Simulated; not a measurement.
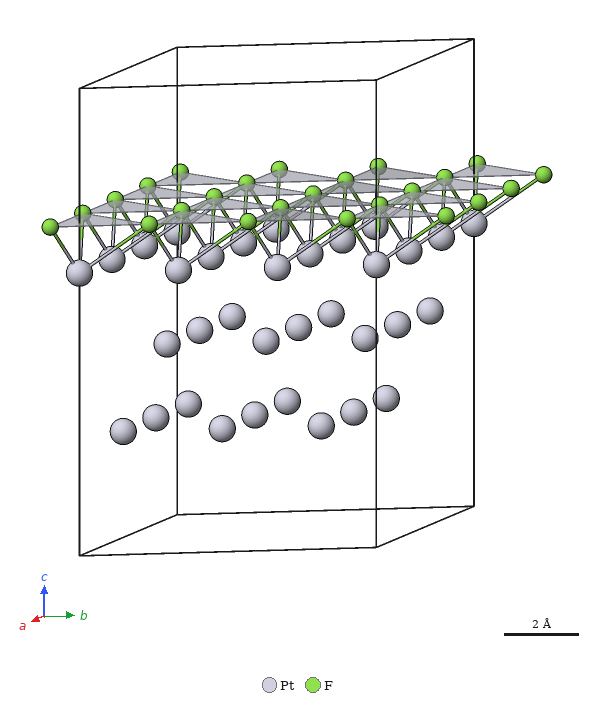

**Figure 1.** The structure (polyhedral view of the 3 × 3 repeat of the cell, with the vacuum cut short, seen slightly off an axis; polyhedra are completed across the faces of the cell). An atom can appear more than once, as a periodic image.

Pt$_{3}$F: single-point calculation (part 1 of 2)

- system: Pt$_{3}$F (slab, 4 atoms in the cell)
- method: DFT LDA, scalar-relativistic, plane waves, PAW, PAW set soft_1, spin-polarised

The structure derives from an entry of the Crystallography Open Database. Figures and captions count atoms from 1; the log counts them from 0 in places.

The program's output
```
Warning: [file] the record states the generating functional pbe (its physics header spells it `PBE`), which answers neither for hamiltonian.xc's functional nor for the lda family's — results may be inconsistent (PPs are generated against a specific XC)
Warning: [file] the record states the generating functional pbe (its physics header spells it `PBE`), which answers neither for hamiltonian.xc's functional nor for the lda family's — results may be inconsistent (PPs are generated against a specific XC)
Engine: dft, x86_64-unknown-linux-gnu
Pseudopotentials: kind: paw
Pseudopotential: Pt, paw, valence charge 18, recommended cutoff 420 eV (normal), [file]
Pseudopotential: F, paw, valence charge 7, recommended cutoff 420 eV (normal), [file]
Functional definition: SPW92
  exchange = slater_x
  correlation = pw_c
Crystal: 4 atoms, lattice volume = 141.260 Å³
Basis set: ecut = 420 eV, 2753 PW (Γ)
Bands: 38, of which v1, the nominal top of the filled ones, is band 31 counted from 1 (30 counted from 0)
Symmetry: 2 space group operations
k-points: 43 of 144 (time reversal used)
Non-local potential: Pt, projectors of the file, l = 0: 3, l = 1: 2, l = 2: 2, l = 3: 1
Non-local potential: F, projectors of the file, l = 0: 2, l = 1: 2, l = 2: 1
PAW form: soft (Blöchl's): semilocal exchange-correlation on the pseudo side does not see the compensation charge
PAW frozen core: Pt, regenerated for the run's functional, and the local potential with it (the file was generated under x = pbe(κ = 0.804, μ = 0.2195149727645171), c = pbe(β = 0.06672455060314922))
PAW frozen core: F, regenerated for the run's functional, and the local potential with it (the file was generated under x = pbe(κ = 0.804, μ = 0.2195149727645171), c = pbe(β = 0.06672455060314922))
PAW one-centre angular grid: Pt, 590 points (default); XC on 64 Gauss nodes
PAW one-centre angular grid: F, 110 points (default); XC on 64 Gauss nodes
Initial density: superposition of atomic densities (neutral atoms: chi_scale 0, normalization atom)
Starting moments: Σ|m| = 1 μB on 1 of 4 sites
Initial wavefunctions: pseudopotential atomic-orbital guess
Functional: x = slater, c = lda
SCF iter   1: F=—  HF=-37528.969757 eV  |F-HF|=—  |Δ(HF+E_count)|=         —  Δρ=4.95e-2 (↑3.64e-2 ↓4.95e-2)  dr2=1.28e1  dr2_m=1.11e0  M=0.086 μB ∫|m|=0.139 μB  β_m=0.33  ethr=3.10e-3  p=-0.000 e·Å  D=-5.83e-6 V/Å  ΔV_dip=0.00 eV  dr2_dipole=2.64e0  V_vac-E_F(+/−)=4.74/4.74 eV  ⟨swp⟩=8.7  Hψ=16010  notcnv=0  defer=17
Mixer restart at iter 1: flushing history
efield: sawtooth ramp at fractional position 0.8027 (placed from the atoms, in the widest stretch of the axis that holds none; the zero of the levels goes with the place), width 0.0400; the density the first Hamiltonian is built on has a dipole p = -0.000 e·Å; the dipole correction subtracts the counter field D = -5.83e-6 V/Å, which shifts the + side's vacuum level by +0.00 eV against the − side's; the planar-averaged density in the ramp window peaks in size at 1.1e-5 e/Å³
preconditioner: auto → LDOS  [metal: Δε(μ)=0.008 eV  Ē_g=10.194 eV  σ=0.100 eV  W_gap=0.04  n_scr=16 (ndim 8)  ℏωp=19.0 eV  f_vac=0.593  D(μ)=4.98/eV (n_scr^D=16)]
spin=Collinear: LDOS preconditioning applied to the charge; magnetization (m = ρ↑ − ρ↓) channel mixes plain (no charge-response kernel on spin).
SCF iter   2: F=—  HF=-37528.280849 eV  |F-HF|=—  |Δ(HF+E_count)|=   6.89e-1  Δρ=3.14e-2 (↑2.34e-2 ↓3.14e-2)  dr2=5.50e0  dr2_m=5.49e-1  M=0.071 μB ∫|m|=0.113 μB  β_m=0.47  ethr=3.10e-3  p=0.015 e·Å  D=1.94e-2 V/Å  ΔV_dip=-0.42 eV  dr2_dipole=1.20e0  V_vac-E_F(+/−)=4.91/5.33 eV  ⟨swp⟩=2.0  Hψ=5788  notcnv=0  defer=171
density mixer auto → msr1: a metal under ldos (density of states about μ 2.14 of a free-electron gas's, 16 screened modes)
SCF iter   3: F=—  HF=-37528.350565 eV  |F-HF|=—  |Δ(HF+E_count)|=   6.97e-2  Δρ=7.27e-3 (↑7.27e-3 ↓7.11e-3)  dr2=5.17e-1  dr2_m=3.67e-2  M=0.044 μB ∫|m|=0.058 μB  β_m=0.51  ethr=3.10e-3  p=0.015 e·Å  D=1.96e-2 V/Å  ΔV_dip=-0.42 eV  dr2_dipole=7.17e-2  V_vac-E_F(+/−)=5.62/6.04 eV  ⟨swp⟩=2.1  Hψ=5286  notcnv=0  defer=171
SCF iter   4: F=—  HF=-37528.350900 eV  |F-HF|=—  |Δ(HF+E_count)|=   3.34e-4  Δρ=2.03e-3 (↑2.03e-3 ↓1.64e-3)  dr2=5.08e-2  dr2_m=2.87e-4  M=0.029 μB ∫|m|=0.032 μB  β_m=0.53  ethr=8.47e-4  p=-0.004 e·Å  D=-4.73e-3 V/Å  ΔV_dip=0.10 eV  dr2_dipole=5.65e-3  V_vac-E_F(+/−)=6.16/6.06 eV  ⟨swp⟩=2.0  Hψ=4305  notcnv=0  defer=183
SCF iter   5: F=—  HF=-37528.345955 eV  |F-HF|=—  |Δ(HF+E_count)|=   4.94e-3  Δρ=1.21e-3 (↑1.21e-3 ↓9.60e-4)  dr2=1.54e-2  dr2_m=3.07e-4  M=0.022 μB ∫|m|=0.023 μB  β_m=0.61  ethr=8.32e-5  p=-0.009 e·Å  D=-1.21e-2 V/Å  ΔV_dip=0.26 eV  dr2_dipole=1.11e-3  V_vac-E_F(+/−)=6.39/6.13 eV  ⟨swp⟩=2.0  Hψ=4900  notcnv=0  defer=179
SCF iter   6: F=—  HF=-37528.345806 eV  |F-HF|=—  |Δ(HF+E_count)|=   1.49e-4  Δρ=7.34e-4 (↑7.34e-4 ↓4.50e-4)  dr2=3.35e-3  dr2_m=1.44e-4  M=0.015 μB ∫|m|=0.016 μB  β_m=0.72  ethr=2.53e-5  p=-0.014 e·Å  D=-1.82e-2 V/Å  ΔV_dip=0.39 eV  dr2_dipole=2.11e-4  V_vac-E_F(+/−)=6.52/6.13 eV  ⟨swp⟩=1.7  Hψ=3730  notcnv=0  defer=179
SCF iter   7: F=—  HF=-37528.345805 eV  |F-HF|=—  |Δ(HF+E_count)|=   2.48e-7  Δρ=2.16e-4 (↑2.16e-4 ↓1.67e-4)  dr2=4.99e-4  dr2_m=7.16e-6  M=0.010 μB ∫|m|=0.010 μB  β_m=0.74  ethr=5.49e-6  p=-0.016 e·Å  D=-2.03e-2 V/Å  ΔV_dip=0.44 eV  dr2_dipole=3.21e-5  V_vac-E_F(+/−)=6.56/6.12 eV  ⟨swp⟩=2.1  Hψ=4065  notcnv=0  defer=179
SCF iter   8: F=—  HF=-37528.345818 eV  |F-HF|=—  |Δ(HF+E_count)|=   1.27e-5  Δρ=9.84e-5 (↑8.36e-5 ↓9.84e-5)  dr2=1.41e-4  dr2_m=1.36e-6  M=0.006 μB ∫|m|=0.006 μB  β_m=0.73  ethr=8.18e-7  p=-0.016 e·Å  D=-2.01e-2 V/Å  ΔV_dip=0.43 eV  dr2_dipole=1.35e-9  V_vac-E_F(+/−)=6.56/6.13 eV  ⟨swp⟩=1.9  Hψ=4276  notcnv=0  defer=179
SCF iter   9: F=—  HF=-37528.345817 eV  |F-HF|=—  |Δ(HF+E_count)|=   1.33e-6  Δρ=5.50e-5 (↑4.63e-5 ↓5.50e-5)  dr2=4.77e-5  dr2_m=7.40e-7  M=0.005 μB ∫|m|=0.005 μB  β_m=0.77  ethr=2.32e-7  p=-0.016 e·Å  D=-2.00e-2 V/Å  ΔV_dip=0.43 eV  dr2_dipole=2.75e-6  V_vac-E_F(+/−)=6.56/6.13 eV  ⟨swp⟩=1.4  Hψ=3609  notcnv=0  defer=179
SCF iter  10: F=—  HF=-37528.345817 eV  |F-HF|=—  |Δ(HF+E_count)|=   3.10e-7  Δρ=2.90e-5 (↑1.97e-5 ↓2.90e-5)  dr2=4.81e-6  dr2_m=3.33e-7  M=0.003 μB ∫|m|=0.003 μB  β_m=0.84  ethr=7.81e-8  p=-0.016 e·Å  D=-1.99e-2 V/Å  ΔV_dip=0.43 eV  dr2_dipole=1.58e-7  V_vac-E_F(+/−)=6.55/6.13 eV  ⟨swp⟩=1.5  Hψ=3672  notcnv=0  defer=179
SCF iter  11: F=—  HF=-37528.345819 eV  |F-HF|=—  |Δ(HF+E_count)|=   1.42e-6  Δρ=1.41e-5 (↑1.41e-5 ↓1.01e-5)  dr2=1.33e-6  dr2_m=6.75e-8  M=0.001 μB ∫|m|=0.001 μB  β_m=0.74  ethr=7.89e-9  p=-0.016 e·Å  D=-1.99e-2 V/Å  ΔV_dip=0.43 eV  dr2_dipole=3.71e-7  V_vac-E_F(+/−)=6.55/6.12 eV  ⟨swp⟩=2.2  Hψ=5001  notcnv=0  defer=179
SCF iter  12: F=—  HF=-37528.345818 eV  |F-HF|=—  |Δ(HF+E_count)|=   6.88e-8  Δρ=5.89e-6 (↑5.30e-6 ↓5.89e-6)  dr2=3.44e-7  dr2_m=2.67e-8  M=0.001 μB ∫|m|=0.001 μB  β_m=0.76  ethr=2.18e-9  p=-0.016 e·Å  D=-1.99e-2 V/Å  ΔV_dip=0.43 eV  dr2_dipole=5.04e-8  V_vac-E_F(+/−)=6.55/6.12 eV  ⟨swp⟩=2.3  Hψ=4780  notcnv=0  defer=179
SCF iter  13: F=—  HF=-37528.345819 eV  |F-HF|=—  |Δ(HF+E_count)|=   2.58e-8  Δρ=3.86e-6 (↑3.86e-6 ↓2.67e-6)  dr2=3.89e-8  dr2_m=9.69e-9  M=0.001 μB ∫|m|=0.001 μB  β_m=0.75  ethr=5.64e-10  p=-0.016 e·Å  D=-2.00e-2 V/Å  ΔV_dip=0.43 eV  dr2_dipole=1.06e-10  V_vac-E_F(+/−)=6.55/6.13 eV  ⟨swp⟩=2.1  Hψ=4522  notcnv=0  defer=179
SCF iter  14: F=—  HF=-37528.345819 eV  |F-HF|=—  |Δ(HF+E_count)|=   1.72e-8  Δρ=2.23e-6 (↑2.23e-6 ↓2.12e-6)  dr2=3.05e-8  dr2_m=4.39e-9  M=0.000 μB ∫|m|=0.000 μB  β_m=0.73  ethr=6.37e-11  p=-0.016 e·Å  D=-2.00e-2 V/Å  ΔV_dip=0.43 eV  dr2_dipole=4.11e-10  V_vac-E_F(+/−)=6.55/6.12 eV  ⟨swp⟩=2.8  Hψ=5960  notcnv=0  defer=179
SCF iter  15: F=—  HF=-37528.345819 eV  |F-HF|=—  |Δ(HF+E_count)|=   3.06e-9  Δρ=1.52e-6 (↑1.42e-6 ↓1.52e-6)  dr2=7.97e-9  dr2_m=1.61e-9  M=0.000 μB ∫|m|=0.000 μB  β_m=0.73  ethr=4.99e-11  p=-0.016 e·Å  D=-2.00e-2 V/Å  ΔV_dip=0.43 eV  dr2_dipole=2.19e-10  V_vac-E_F(+/−)=6.55/6.13 eV  ⟨swp⟩=2.3  Hψ=4417  notcnv=0  defer=179
SCF iter  16: F=—  HF=-37528.345819 eV  |F-HF|=—  |Δ(HF+E_count)|=   2.50e-9  Δρ=6.50e-7 (↑5.96e-7 ↓6.50e-7)  dr2=2.66e-9  dr2_m=3.08e-10  M=0.000 μB ∫|m|=0.000 μB  β_m=0.75  ethr=1.31e-11  p=-0.016 e·Å  D=-2.00e-2 V/Å  ΔV_dip=0.43 eV  dr2_dipole=2.29e-10  V_vac-E_F(+/−)=6.55/6.13 eV  ⟨swp⟩=2.0  Hψ=4744  notcnv=0  defer=179
SCF iter  17: F=-37528.345819 eV  HF=-37528.345819 eV  |F-HF|=3.49e-10  |Δ(HF+E_count)|=  4.07e-10  Δρ=2.43e-7 (↑2.43e-7 ↓2.02e-7)  dr2=5.42e-10  dr2_m=9.57e-12  M=0.000 μB ∫|m|=0.000 μB  ethr=4.37e-12  p=-0.016 e·Å  D=-2.00e-2 V/Å  ΔV_dip=0.43 eV  dr2_dipole=1.14e-11  V_vac-E_F(+/−)=6.55/6.13 eV  ⟨swp⟩=17.6  Hψ=24346  notcnv=0
SCF 1 converged in 17 iterations: F = -37528.345819 eV  dr2 = 5.42e-10
  greatest PAW one-centre occupation: 1.000 electrons in one spin orbital (limit 2), on the Pt atom at site 2 (counted from 0), in its partial waves of l = 0
```

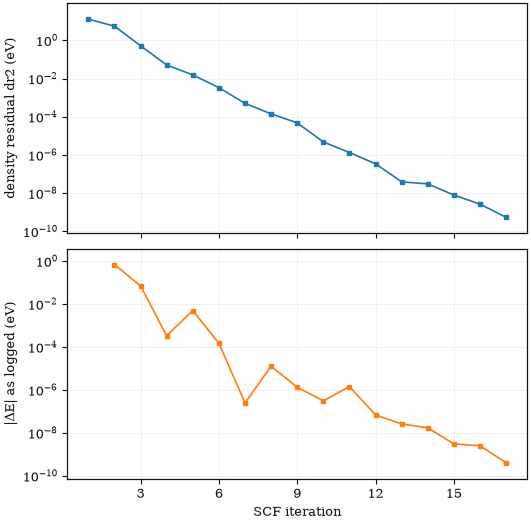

**Figure 2.** Convergence of the self-consistent field: density residual dr2 and size of the energy change against the SCF iteration. The residual falls at every step.

Timing: the LDA single point behind this (4 atoms in its input) took 56 s of wall time on one thread of Intel Xeon Platinum 8488C (Sapphire Rapids), with a peak memory of 0.6 GiB. The command was `dft run input.yaml --threads 1 --pin off --max-ram 3072MiB --backend cpu --events-out ev --progress --plain --runs-dir out`. The host was shared, so the time is rough. The program was a development build.
